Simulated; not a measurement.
## Collinear magnetic orders of EuGe3Ir

Does EuGe3Ir prefer parallel or opposed moments?

Calculated with an electronic-structure code; PBE with U = 6 eV on Eu f; plane-wave spin-polarised DFT, collinear, default PAW files, self-consistent single point.

### 1. Starting point

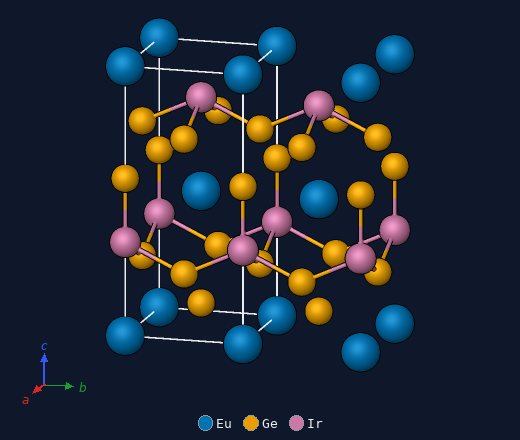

Start, viewed slightly off an axis; europium blue, germanium orange, iridium pink. 1×2×1 cells are drawn. This picture shows the conventional cell, with its axes. Some periodic images of atoms are drawn too.

### 2. Run 1 (ferro +)

A self-consistent run from these starting moments shows which magnetic state they lead to.

All moments start parallel, the simplest order.

File input.yaml:

```yaml
crystal:
  lattice:
    - [-2.236154, 2.236154, 5.067373]
    - [2.236154, -2.236154, 5.067373]
    - [2.236154, 2.236154, -5.067373]
  atoms:
    - { symbol: Eu, position: [0.000351, 0.000351, 0.0], spin: 7.0 }
    - { symbol: Ge, position: [0.245076, 0.745076, 0.5] }
    - { symbol: Ge, position: [0.745076, 0.245076, 0.5] }
    - { symbol: Ge, position: [0.584381, 0.584381, 0.0] }
    - { symbol: Ir, position: [0.347716, 0.347716, 0.0] }
magnetization:
  spin_polarized: true
kpoints:
  mp_grid: { grid: [10, 10, 10] }
hamiltonian:
  xc: pbe
  hubbard: { sites: [{ species: Eu, l: f, u_eff: 6.0 }] }
scf:
  occupations: { method: fermi_dirac, width: 0.1 }
  lower_state_search: "off"
checkpoint:
  write: ground.run
  compress: false
  write_wavefunctions: false
  write_every: 100000
```

Command:

```console
$ dft run input.yaml --threads 4 --pin off --max-ram 8192MiB --backend cpu --events-out ev --progress --plain --runs-dir out
```

Numbers of over 12 decimals in the logs are rounded to 6 here.

The program printed:

```text
Eu: projections on atomic orbitals take those of the free atom [Kr 4d10] 4f7 5s2 5p6 5d0 6s2, of charge +0.00 (hamiltonian.pseudopotentials.projection_atoms); the dataset's partial waves leave at most 1.0e-3 of an orbital's norm unspanned inside its sphere
Ge: projections on atomic orbitals take those of the free atom [Ar] 3d10 4s2 4p2, of charge +0.00 (hamiltonian.pseudopotentials.projection_atoms); the dataset's partial waves leave at most 1.2e-6 of an orbital's norm unspanned inside its sphere
Ir: projections on atomic orbitals take those of the free atom [Kr 4d10 4f14] 5s2 5p6 5d7 6s2, of charge +0.00 (hamiltonian.pseudopotentials.projection_atoms); the dataset's partial waves leave at most 8.4e-5 of an orbital's norm unspanned inside its sphere
Engine: dft, aarch64-unknown-linux-gnu
Pseudopotentials: kind: paw
Pseudopotential: Eu, paw, valence charge 17, recommended cutoff 420 eV (normal), Eu.paw
Pseudopotential: Ge, paw, valence charge 14, recommended cutoff 420 eV (normal), Ge.paw
Pseudopotential: Ir, paw, valence charge 17, recommended cutoff 420 eV (normal), Ir.paw
Functional definition: PBE
  parameter kappa = 0.804
  parameter beta = 0.066725
  exchange = pbe_x(kappa = kappa, mu = beta*pi^2/3)
  correlation = pbe_c(beta = beta)
Crystal: 5 atoms, lattice volume = 101.355 Å³
Basis set: ecut = 420 eV, 1985 PW (Γ)
Bands: 50, of which v1, the nominal top of the filled ones, is band 38 counted from 1 (37 counted from 0)
Symmetry: 8 space group operations
Space group: I4mm (ITA 107), of the structure as read, at distance tolerance 4.7e-5 Å
Magnetic group: BNS 107.227 (UNI 887), of the structure as read, at distance tolerance 4.7e-5 Å
k-points: 102 of 1000 (time reversal used)
Non-local potential: Eu, projectors of the file, l = 0: 3, l = 1: 2, l = 2: 2, l = 3: 3
Non-local potential: Ge, projectors of the file, l = 0: 2, l = 1: 2, l = 2: 3, l = 3: 1
Non-local potential: Ir, projectors of the file, l = 0: 3, l = 1: 2, l = 2: 2, l = 3: 1
PAW form: soft (Blöchl's): semilocal exchange-correlation on the pseudo side does not see the compensation charge
PAW one-centre angular grid: Eu, 590 points (default); XC on 64 Gauss nodes
PAW one-centre angular grid: Ge, 590 points (default); XC on 64 Gauss nodes
PAW one-centre angular grid: Ir, 590 points (default); XC on 64 Gauss nodes
Initial density: superposition of atomic densities (chi_scale 0.1, normalization cell)
Starting moments: Σ|m| = 7 μB on 1 of 5 sites
Initial wavefunctions: pseudopotential atomic-orbital guess
Functional: x = pbe(κ = 0.804, μ = 0.219515), c = pbe(β = 0.066725)
SCF iter   1: F=—  HF=-33587.858457 eV  |F-HF|=—  |Δ(HF+E_count)|=         —  Δρ=2.03e-1 (↑2.03e-1 ↓1.55e-1)  dr2=4.62e0  dr2_m=2.94e1  M=7.240 μB ∫|m|=7.451 μB  β_m=1.00  ethr=3.10e-3  ⟨swp⟩=6.1  Hψ=33836  notcnv=0  defer=2
preconditioner: auto → Kerker (q_TF=auto, 2.600 Å⁻¹)  [metal: Δε(μ)=0.011 eV  Ē_g=18.174 eV  σ=0.100 eV  W_gap=0.03  n_scr=32 (ndim 8)  ℏωp=30.0 eV  f_vac=0.000  D(μ)=1.72/eV (n_scr^D=10)]
spin=Collinear: Kerker preconditioning applied to the charge; magnetization (m = ρ↑ − ρ↓) channel mixes plain (no charge-response kernel on spin).
SCF iter   2: F=—  HF=-33581.107767 eV  |F-HF|=—  |Δ(HF+E_count)|=    6.75e0  Δρ=3.77e-2 (↑3.77e-2 ↓1.86e-2)  dr2=1.53e0  dr2_m=5.53e-1  M=7.057 μB ∫|m|=7.278 μB  β_m=1.00  ethr=3.10e-3  ⟨swp⟩=3.0  Hψ=24637  notcnv=0  defer=854
SCF iter   3: F=—  HF=-33583.444366 eV  |F-HF|=—  |Δ(HF+E_count)|=    2.34e0  Δρ=8.67e-3 (↑8.67e-3 ↓7.22e-3)  dr2=2.65e-1  dr2_m=5.11e-3  M=6.998 μB ∫|m|=7.208 μB  β_m=1.00  ethr=2.01e-3  ⟨swp⟩=3.4  Hψ=15241  notcnv=0  defer=883
SCF iter   4: F=—  HF=-33586.406276 eV  |F-HF|=—  |Δ(HF+E_count)|=    2.96e0  Δρ=4.27e-3 (↑4.27e-3 ↓3.98e-3)  dr2=3.78e-2  dr2_m=8.73e-3  M=6.986 μB ∫|m|=7.179 μB  β_m=0.30  ethr=3.49e-4  ⟨swp⟩=2.6  Hψ=19698  notcnv=0  defer=777
SCF iter   5: F=—  HF=-33587.997449 eV  |F-HF|=—  |Δ(HF+E_count)|=    1.59e0  Δρ=4.49e-3 (↑2.19e-3 ↓4.49e-3)  dr2=1.47e-2  dr2_m=8.25e-3  M=6.990 μB ∫|m|=7.174 μB  β_m=1.00  ethr=4.97e-5  ⟨swp⟩=2.2  Hψ=18904  notcnv=0  defer=772
SCF iter   6: F=—  HF=-33588.690436 eV  |F-HF|=—  |Δ(HF+E_count)|=   6.93e-1  Δρ=2.42e-3 (↑2.42e-3 ↓1.82e-3)  dr2=3.37e-3  dr2_m=3.20e-3  M=6.981 μB ∫|m|=7.160 μB  β_m=0.30  ethr=1.93e-5  ⟨swp⟩=2.4  Hψ=18944  notcnv=0  defer=772
SCF iter   7: F=—  HF=-33589.075139 eV  |F-HF|=—  |Δ(HF+E_count)|=   3.85e-1  Δρ=1.99e-3 (↑1.99e-3 ↓1.69e-3)  dr2=1.44e-3  dr2_m=2.99e-3  M=6.980 μB ∫|m|=7.157 μB  β_m=1.00  ethr=4.44e-6  ⟨swp⟩=2.5  Hψ=18608  notcnv=0  defer=772
SCF iter   8: F=—  HF=-33589.235953 eV  |F-HF|=—  |Δ(HF+E_count)|=   1.61e-1  Δρ=5.76e-4 (↑4.00e-4 ↓5.76e-4)  dr2=2.78e-4  dr2_m=1.07e-4  M=6.984 μB ∫|m|=7.162 μB  β_m=1.00  ethr=1.89e-6  ⟨swp⟩=2.5  Hψ=16849  notcnv=0  defer=772
SCF iter   9: F=—  HF=-33589.302109 eV  |F-HF|=—  |Δ(HF+E_count)|=   6.62e-2  Δρ=1.36e-3 (↑1.36e-3 ↓2.82e-4)  dr2=1.50e-3  dr2_m=5.70e-4  M=6.980 μB ∫|m|=7.157 μB  β_m=0.30  ethr=3.66e-7  ⟨swp⟩=3.0  Hψ=19818  notcnv=0  defer=772
SCF iter  10: F=—  HF=-33589.333027 eV  |F-HF|=—  |Δ(HF+E_count)|=   3.09e-2  Δρ=4.54e-4 (↑1.85e-4 ↓4.54e-4)  dr2=1.51e-4  dr2_m=6.44e-5  M=6.984 μB ∫|m|=7.162 μB  β_m=1.00  ethr=3.66e-7  ⟨swp⟩=2.5  Hψ=17019  notcnv=0  defer=772
SCF iter  11: F=—  HF=-33589.349698 eV  |F-HF|=—  |Δ(HF+E_count)|=   1.67e-2  Δρ=1.77e-4 (↑9.35e-5 ↓1.77e-4)  dr2=7.98e-6  dr2_m=1.61e-5  M=6.984 μB ∫|m|=7.161 μB  β_m=1.00  ethr=1.98e-7  ⟨swp⟩=2.7  Hψ=17340  notcnv=0  defer=772
SCF iter  12: F=—  HF=-33589.357298 eV  |F-HF|=—  |Δ(HF+E_count)|=   7.60e-3  Δρ=9.91e-5 (↑4.50e-5 ↓9.91e-5)  dr2=5.44e-6  dr2_m=4.28e-6  M=6.984 μB ∫|m|=7.161 μB  β_m=0.30  ethr=1.05e-8  ⟨swp⟩=3.5  Hψ=21734  notcnv=0  defer=772
Mixer restart at iter 12: flushing history
spin-set hold released at iteration 12 (site moments contracting): the magnetisation degrees of freedom join the quasi-Newton model from the next iteration; the mixer history was flushed
SCF iter  13: F=—  HF=-33589.360891 eV  |F-HF|=—  |Δ(HF+E_count)|=   3.59e-3  Δρ=1.34e-4 (↑5.19e-5 ↓1.34e-4)  dr2=1.27e-5  dr2_m=6.62e-6  M=6.984 μB ∫|m|=7.161 μB  β_m=0.65  ethr=7.15e-9  ⟨swp⟩=3.0  Hψ=20400  notcnv=0  defer=772
SCF iter  14: F=—  HF=-33589.364565 eV  |F-HF|=—  |Δ(HF+E_count)|=   3.67e-3  Δρ=2.96e-4 (↑2.96e-4 ↓7.55e-5)  dr2=3.90e-5  dr2_m=3.17e-5  M=6.984 μB ∫|m|=7.159 μB  β_m=0.57  ethr=7.15e-9  ⟨swp⟩=3.0  Hψ=23426  notcnv=0  defer=772
SCF iter  15: F=—  HF=-33589.364547 eV  |F-HF|=—  |Δ(HF+E_count)|=   1.82e-5  Δρ=6.84e-5 (↑6.84e-5 ↓5.86e-5)  dr2=1.39e-7  dr2_m=3.73e-6  M=6.984 μB ∫|m|=7.160 μB  β_m=0.77  ethr=7.15e-9  ⟨swp⟩=2.1  Hψ=16490  notcnv=0  defer=772
SCF iter  16: F=—  HF=-33589.364551 eV  |F-HF|=—  |Δ(HF+E_count)|=   3.88e-6  Δρ=3.32e-5 (↑3.32e-5 ↓9.54e-6)  dr2=5.74e-7  dr2_m=4.05e-7  M=6.984 μB ∫|m|=7.160 μB  β_m=0.89  ethr=1.32e-10  ⟨swp⟩=12.9  Hψ=47150  notcnv=0
iter 17 met the thresholds in force, and the SCF goes on: an eigenvalue changes by 1.27 meV, over its tolerance of 0.50 meV (output.eigenvalues, Limitations)
SCF iter  17: F=-33589.364551 eV  HF=-33589.364551 eV  |F-HF|=6.58e-8  |Δ(HF+E_count)|=   4.42e-8  Δρ=3.18e-6 (↑3.18e-6 ↓3.00e-6)  dr2=6.94e-8  dr2_m=2.65e-10  M=6.984 μB ∫|m|=7.160 μB  β_m=0.73  ethr=1.32e-10  ⟨swp⟩=1.5  Hψ=29914  notcnv=0
SCF iter  18: F=-33589.364551 eV  HF=-33589.364551 eV  |F-HF|=7.42e-10  |Δ(HF+E_count)|=   1.04e-8  Δρ=8.63e-7 (↑8.63e-7 ↓8.28e-7)  dr2=2.88e-9  dr2_m=3.47e-10  M=6.984 μB ∫|m|=7.160 μB  ethr=9.13e-11  ⟨swp⟩=1.5  Hψ=24523  notcnv=0
SCF 1 converged in 18 iterations: F = -33589.364551 eV  dr2 = 2.88e-9
  greatest PAW one-centre occupation: 1.000 electrons in one spin orbital (limit 2), on the Ir atom at site 4 (counted from 0), in its partial waves of l = 0
SCF converged after 18 iterations
an eigenvalue changed by more than its tolerance at an iteration that met the thresholds in force, so the SCF went on 1 time: the last check found none over its tolerance
Magnetization: 6.9841 μB (41.4921 up, 34.5079 down)
Absolute magnetization: 7.1587 μB (∫|ρ↑−ρ↓|, with the PAW one-centre terms)
Spin contamination: 0.0987 ħ² per cell (⟨S²⟩ above its minimum at these occupations)
Per-site moments (μB) at R_I (Å): [(6.905525, 1.350963), (-0.010654, 1.017334), (-0.010654, 1.017334), (-0.00785883, 0.989398), (-0.030655, 0.989398)]
Free energy (F): -33589.364551 eV
Harris-Foulkes:  -33589.364551 eV  (|F-HF|=7.42e-10)
Internal energy: -33589.308500 eV  (E = F + TS)
E sigma→0 (E₀):  -33589.336525 eV
Entropy (-TS):   -0.056051 eV (-11.210 meV/atom)
Fermi energy:    13.251407 eV
--- Per-component energies (eV) ---
  E_band       = -496.274685
  E_kinetic    = 1310.224098
  E_local      = -10017.992251  (includes V_loc(G=0)·N_el)
  E_nonlocal   = 1804.523680
  E_hartree    = 4259.273475
  E_xc         = -673.370777
  E_vxc        = -698.792239  (∫ρ·V_xc dr)
  E_hubbard    = 0.188138  (on-site DFT+U / exact-exchange correction)
  E_vhub       = -20.513538  (the Hubbard potential's part of the band-sum identity)
  E_paw        = -21671.594139  (= ΣΔE_a)
  E_vpaw       = -1392.271828  (= ΣTr[D̂ρ^β])
  E_aug_tail   = 0.001071  (compensation charges beyond the density's cutoff)
  E_ewald      = -8600.561797
  E_smearing   = -0.056051  (= −TS)
  E_closure    = 0.000000  (closes the sum)
  Σ components = -33589.364551   (vs F -33589.364551, Δ=0.00e0)
Occupation matrices written to <dir>
```

Run time: 53 s. Hardware: 4 threads of Arm Neoverse V2, shared host; peak memory 1.1 GiB.

The column dr2 measures how far the density is from self-consistency, as an energy; F and HF (Harris–Foulkes) agree once it is small.

Site moment by atom:

| atom | site moment (μB) |
| --- | --- |
| Eu1 | 6.91 |
| Ge2 | -0.01 |
| Ge3 | -0.01 |
| Ge4 | -0.01 |
| Ir5 | -0.03 |

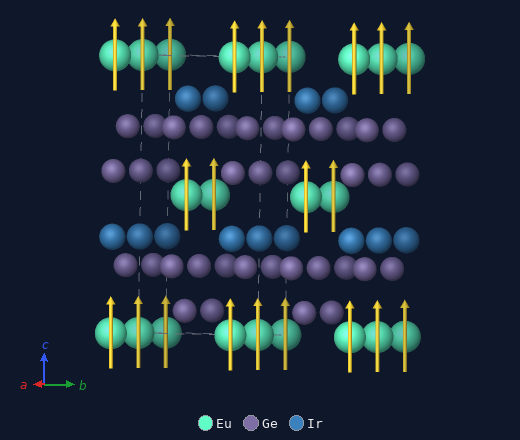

Site moment as arrows, the longest 6.91 μB. Up and down stand for the sign. Arrows give size and sign along the axis of quantisation, drawn up and down the page. 2×2×1 conventional cells are drawn. Some periodic images of atoms are drawn too.

The run ends ferromagnetic, with moments up to 6.91 μB.

### 3. Order 2, typed as antiferro q=(1/2,1/2,1/2) +−

Wavevectors q are in fractions of the reciprocal vectors of the first cell as typed.

Opposed moments come next; the k mesh has the same density, so that energies compare.

The cell is doubled to 10 atoms to hold this order.

input.yaml, the sections that differ from step 2:

```yaml
crystal:
  lattice:
    - [-4.472308, 4.472308, 10.134746]
    - [0.0, 0.0, 10.134746]
    - [0.0, 4.472308, 0.0]
  atoms:
    - { symbol: Eu, position: [0.0, 0.000351, 0.0], spin: 7.0 }
    - { symbol: Eu, position: [0.5, 0.000351, 0.0], spin: -7.0 }
    - { symbol: Ge, position: [0.5, 0.745076, 0.5] }
    - { symbol: Ge, position: [0.0, 0.745076, 0.5] }
    - { symbol: Ge, position: [0.0, 0.245076, 0.5] }
    - { symbol: Ge, position: [0.5, 0.245076, 0.5] }
    - { symbol: Ge, position: [0.0, 0.584381, 0.0] }
    - { symbol: Ge, position: [0.5, 0.584381, 0.0] }
    - { symbol: Ir, position: [0.0, 0.347716, 0.0] }
    - { symbol: Ir, position: [0.5, 0.347716, 0.0] }
kpoints:
  mp_grid: { grid: [5, 10, 10] }
# magnetization, hamiltonian, scf, checkpoint: as in step 2
```

The program printed:

```text
basis.fft_grid_basis auto: the FFT boxes are laid along the combinations [[1, -1, -1], [0, 1, 0], [0, 0, 1]] of the cell's own vectors, 4.472, 10.135 and 4.472 Å long. The dense box has 30×72×30 points. Along the cell's own vectors, as sized, it would have 80×72×30, 2.67 times as many. basis.fft_grid_basis: typed keeps the cell's own vectors: state it where this run's energies or levels are differenced outside the engine with another run's, or held beside a run that keeps those vectors.
[...]
Crystal: 10 atoms, lattice volume = 202.711 Å³
Basis set: ecut = 420 eV, 3985 PW (Γ), FFT grids on a1−a2−a3, a2, a3
Bands: 100, of which v1, the nominal top of the filled ones, is band 76 counted from 1 (75 counted from 0)
Symmetry: 8 space group operations
[...]
k-points: 63 of 500 (time reversal used)
[...]
Starting moments: Σ|m| = 14 μB on 2 of 10 sites
Starting magnetic order: antiferromagnet; a translation exchanges its spin sublattices: spin-degenerate at every k-point
[...]
SCF iter   1: F=—  HF=-67175.752066 eV  |F-HF|=—  |Δ(HF+E_count)|=         —  Δρ=1.80e-1 (↑1.80e-1 ↓1.80e-1)  dr2=9.23e0  dr2_m=5.87e1  M=0.000 μB ∫|m|=14.914 μB  β_m=1.00  ethr=3.10e-3  ⟨swp⟩=5.5  Hψ=20475  notcnv=0  defer=297
[...]
SCF iter  15: F=-67178.734458 eV  HF=-67178.734458 eV  |F-HF|=3.68e-9  |Δ(HF+E_count)|=   1.88e-8  Δρ=1.15e-6 (↑1.15e-6 ↓1.15e-6)  dr2=7.25e-9  dr2_m=1.28e-9  M=0.000 μB ∫|m|=14.313 μB  ethr=6.58e-11  ⟨swp⟩=2.6  Hψ=11643  notcnv=0
SCF 1 converged in 15 iterations: F = -67178.734458 eV  dr2 = 7.25e-9
[...]
SCF converged after 15 iterations
Magnetization: 0.0000 μB (76.0000 up, 76.0000 down)
Absolute magnetization: 14.3149 μB (∫|ρ↑−ρ↓|, with the PAW one-centre terms)
[...]
Per-site moments (μB) at R_I (Å): [(6.910807, 1.350963), (-6.910807, 1.350963), (-0.00563659, 1.017334), (0.00563659, 1.017334), (-0.00563659, 1.017334), (0.00563659, 1.017334), (0.00532556, 0.989398), (-0.00532556, 0.989398), (0.00233251, 0.989398), (-0.00233251, 0.989398)]
Free energy (F): -67178.734458 eV
[...]
Internal energy: -67178.622579 eV  (E = F + TS)
E sigma→0 (E₀):  -67178.678518 eV
Entropy (-TS):   -0.111879 eV (-11.188 meV/atom)
Fermi energy:    13.249423 eV
[...]
Occupation matrices written to <dir>
```

Elapsed: 58 s, on 4 threads; peak memory 2.1 GiB; 3.8 min of CPU time.

Site moment by atom:

| atom | site moment (μB) |
| --- | --- |
| Eu1 | 6.91 |
| Eu2 | -6.91 |
| Ge3 | -0.01 |
| Ge4 | 0.01 |
| Ge5 | -0.01 |
| Ge6 | 0.01 |
| Ge7 | 0.01 |
| Ge8 | -0.01 |
| Ir9 | 0.00 |
| Ir10 | 0.00 |

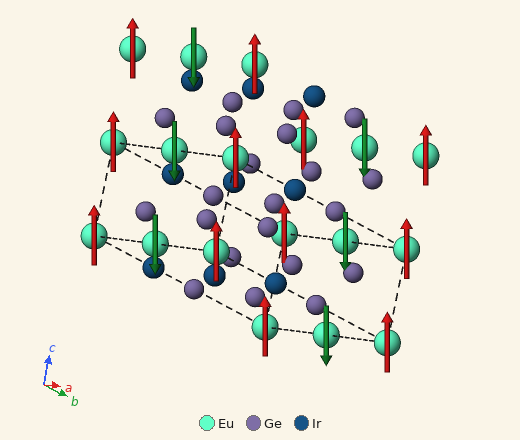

Site moment as arrows, the longest 6.91 μB. Up and down stand for the sign. Arrows give size and sign along the axis of quantisation, drawn up and down the page. The two directions have two colours. 1×1×2 cells are drawn. Some periodic images of atoms are drawn too.

The run ends antiferromagnetic, with moments up to 6.91 μB, 0.536 meV an atom below the first run in free energy.

[end of part 1 of 2]

[Logs and program files are shortened in this print: banners, set-up blocks, solver, clock and traceback lines can be left out without a mark of their own.]

[Logs are printed without paths, hosts, clocks, repeated set-up lines and the standing remarks that a program may print on its own settings, such as how far it seeks lower states.]

[Hosts, paths, dates, database ids (printed as entryN), source tags and the programs' standing remarks are cut or masked in the printed files.]

[Where a cell is said to come from a database of computed structures, the database is the Materials Project.]
